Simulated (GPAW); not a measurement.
# GaP: optical spectrum from first principles, part 2 of 2

Aim: the dielectric function of GaP, and the optical constants that follow from it.

GPAW 26.7.0; DFT, PBE, plane-wave PAW (GPAW data sets), scalar-relativistic, RPA, optical limit.

So far, gap on the k-mesh (eV): step 2 (ground state) 1.67; step 3 (bands for the response) 1.63.

## 4. Dielectric function, RPA (continued)

Re ε, E ∥ x against photon energy:

```csv
photon energy (eV),"Re ε, E ∥ x"
0,9.73
1,10.3
2,12.3
3,10.6
4,11.5
5,1.83
6,-7.22
7,-3.48
8,-2.72
9,-1.99
10,-1.78
11,-1.64
12,-0.951
13,-0.681
```

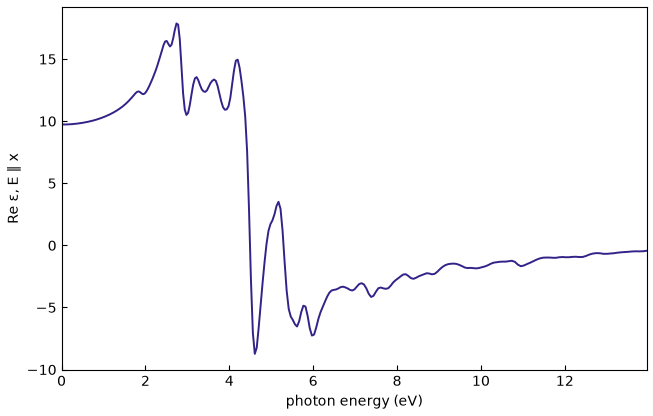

Re ε, E ∥ x against photon energy.

The reflectivity at normal incidence, E ∥ x has structure finer than the step of the table below, so its rows give means over 0.5 eV, whole bins alone (the curve runs from 0 to 14.0 eV). Peaks (eV: height): 4.61: 63.3, 6.02: 63.7, 7.44: 58.0, 8.89: 54.4, 10.10: 51.5, 11.10: 57.0, 12.50: 54.4.

Table of reflectivity at normal incidence, E ∥ x by photon energy; means over each step:

```
photon energy (eV)  reflectivity at normal incidence, E ∥ x (%)
               0.5                                         26.8
               1.0                                         27.6
               1.5                                         29.4
               2.0                                         31.7
               2.5                                         37.0
               3.0                                         38.0
               3.5                                         39.1
               4.0                                         42.4
               4.5                                         57.2
               5.0                                         43.8
               5.5                                         56.5
               6.0                                         59.7
               6.5                                         52.1
               7.0                                         50.6
               7.5                                         55.5
               8.0                                         53.2
               8.5                                         51.9
               9.0                                         50.1
               9.5                                         43.8
              10.0                                         50.2
              10.5                                         45.2
              11.0                                         52.2
              11.5                                         48.7
              12.0                                         47.1
              12.5                                         50.2
              13.0                                         45.3
              13.5                                         44.4
```

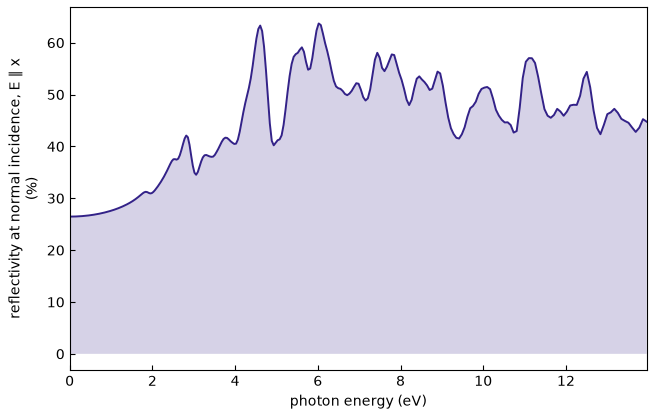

Reflectivity at normal incidence, E ∥ x, plotted against photon energy.

Values under the direct gap are tails of Lorentzian lines. Loss function −Im 1/ε at q → 0, E ∥ x against energy loss; read off at these points:

```
energy loss (eV)  loss function −Im 1/ε at q → 0, E ∥ x
             0.0                                      0
             1.0                                0.00150
             2.0                                0.00783
             3.0                                 0.0460
             4.0                                 0.0434
             5.0                                 0.0885
             6.0                                 0.0688
             7.0                                  0.137
             8.0                                  0.184
             9.0                                  0.249
            10.0                                  0.278
            10.7                                  0.393
            11.0                                  0.289
            12.0                                  0.525
            13.0                                  0.733
```

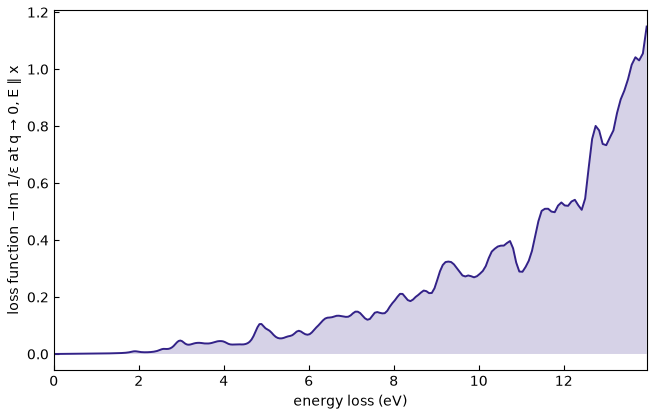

Loss function −Im 1/ε at q → 0, E ∥ x, plotted against energy loss.

The Im ε, E ∥ x has structure finer than the step of the table below, so its rows give means over 1 eV, whole bins alone (the curve runs from 0 to 14.0 eV). Peaks (eV: height): without local fields 2.9: 12.7, 4.4: 33.6, 5.3: 21.2; with local fields 2.9: 12.2, 4.5: 29.3, 5.3: 18.2.

Values under the direct gap are tails of Lorentzian lines. Table of Im ε, E ∥ x by photon energy; means over each step:

```csv
photon energy (eV),without local fields,with local fields
1,0.191,0.176
2,1.36,1.30
3,8.82,8.33
4,19.2,15.9
5,16.7,14.6
6,8.87,8.17
7,5.19,4.92
8,2.99,2.89
9,2.12,2.02
10,1.50,1.67
11,0.972,1.19
12,0.699,0.855
13,0.498,0.604
```

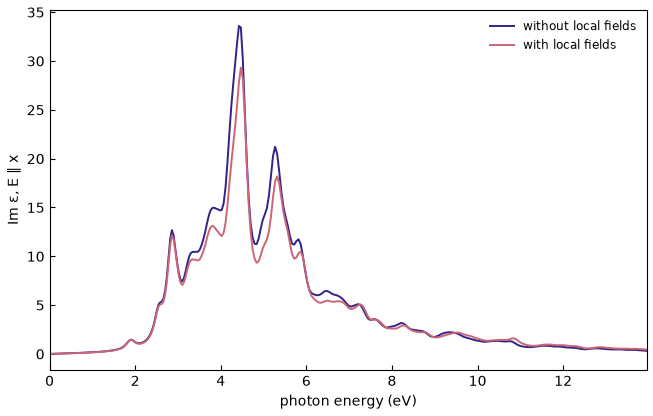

Im ε, E ∥ x against photon energy.

At chosen wavelengths:

| wavelength (nm) | n | k | R (%) | 1/α |
| --- | --- | --- | --- | --- |
| 1064 | 3.25 | 0.031 | 28.0 | 2.7 µm |
| 800 | 3.39 | 0.060 | 29.6 | 1.1 µm |
| 450 | 4.33 | 0.937 | 40.8 | 38 nm |
| 405 | 3.53 | 1.034 | 34.6 | 31 nm |
| 365 | 3.75 | 1.287 | 38.0 | 23 nm |
| 248 | 2.55 | 2.157 | 40.9 | 9.1 nm |
| 193 | 1.19 | 2.259 | 51.9 | 6.8 nm |

Below the direct gap, k and the depth come from the tails of the Lorentzian lines, not from transitions.

Rows near the edge hang on the gap, which this functional as a rule makes too small, and phonon-assisted absorption is left out.

## 5. Summary of results

| Quantity | Value |
| --- | --- |
| electronic dielectric constant ε∞, mean over x, y and z (by symmetry where fewer were run) (RPA) | 9.73 |
| main peak of Im epsilon, first axis | 4.47 eV |

At this level (PBE, RPA) GaP has ε∞ = 9.73 and n = 3.18 at 1550 nm, and Im ε peaks at 4.5 eV. On the mesh the gap is 1.63 eV and the least direct gap 1.89 eV, so on this mesh the band edges lie at different points. Local fields change the static value along x from 10.66 to 9.73 (-9 %). Distinct maxima of Im ε, read by a parabola through the highest points, lie at 2.87 eV (12), 4.47 eV (29) and 5.31 eV (18). Excitons and phonon-assisted transitions are missing; PBE gaps are as a rule too small, which pulls the onset down and ε∞ up. The sum runs over mesh points, so small or evenly spaced maxima can still be ripples of the mesh.

Wall times of the underlying runs (GPAW, PBE, GaP, 2 atoms, cutoff 550 eV), all on 1 thread of Arm Neoverse V1, shared host:

| run | k-mesh | local-field cutoff | wall time |
| --- | --- | --- | --- |
| SCF | 8×8×8 | – | 6.5 s |
| states at fixed density | 11×11×11 | – | 40 s |
| dielectric function | 11×11×11 | 50 eV | 5.3 s |

Each time is that of one step. Some steps read the files of earlier runs, which need not all be listed here.

[Machine, clock and banner lines and Python warnings are left out of the logs.]

[Logs are printed without paths, hosts, clocks, repeated set-up lines and the standing remarks that a program may print on its own settings, such as how far it seeks lower states.]

[Hosts, paths, dates, database ids (printed as entryN), source tags and the programs' standing remarks are cut or masked in the printed files.]
